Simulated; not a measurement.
# The band structure of Al₂Ru, by element

Al₂Ru in the tetragonal space group I4/mmm; a = 3.121 Å and c = 8.444 Å. An r²SCAN calculation by the program (a plane-wave cutoff of 500 eV and 18 × 18 × 18 k-points). The size of the dots shows how much of each state lies on each element, as shares of the weight projected on atoms.

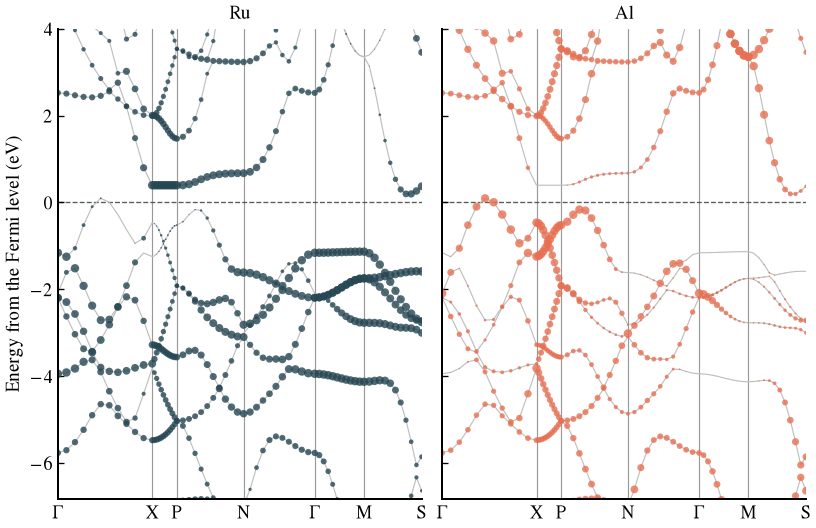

Within 0.3 eV of the Fermi level the states on these lines have 73 % of their weight on Al and 27 % on Ru. Spin–orbit coupling isn't included. The run says nothing on whether this crystal structure is the stable one.

The run (SCF, bands and DOS, r2SCAN, Al2Ru, 3 atoms, k-mesh 18×18×18, cutoff 500 eV, dense mesh 24×24×24) took 16 s on 4 threads of Intel Xeon Platinum 8559C (Emerald Rapids), shared host.
